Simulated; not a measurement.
# Infrared spectrum of BaO from first principles

BaO (space group Fm3̄m, No. 225), with a = 5.544 Å. Zone-centre modes computed with r²SCAN by linear response (a plane-wave cutoff of 500 eV and 8 × 8 × 8 k-points), at the computed lattice constants. Each line is drawn with a width of 4 cm⁻¹, chosen for the plot; the lines are those of transverse modes, and the longitudinal ones of polar modes lie higher.

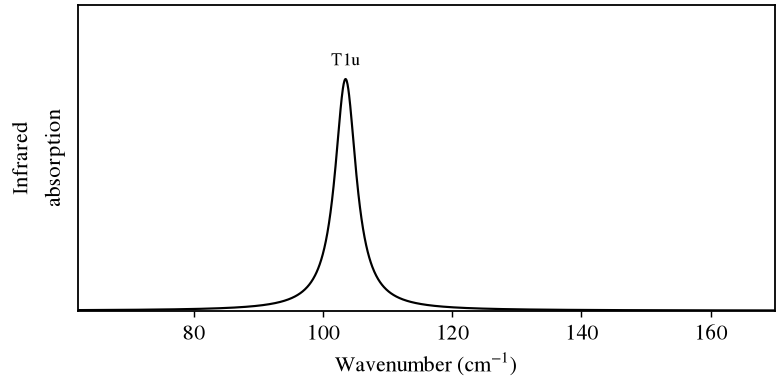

With two atoms in the primitive cell there are 3 optical modes. The two transverse ones lie at 103.5 cm⁻¹; the longitudinal one is lifted by its electric field. The vibrations raise the dielectric constant from 3.88 (electrons alone) to 59.2. By the Lyddane–Sachs–Teller relation the longitudinal partner of the single infrared mode then lies at 404 cm⁻¹.

The run (DFPT phonons, r2SCAN, BaO, 2 atoms, k-mesh 8×8×8, cutoff 500 eV) took 15 s on 4 threads of Arm Neoverse V2, shared host.
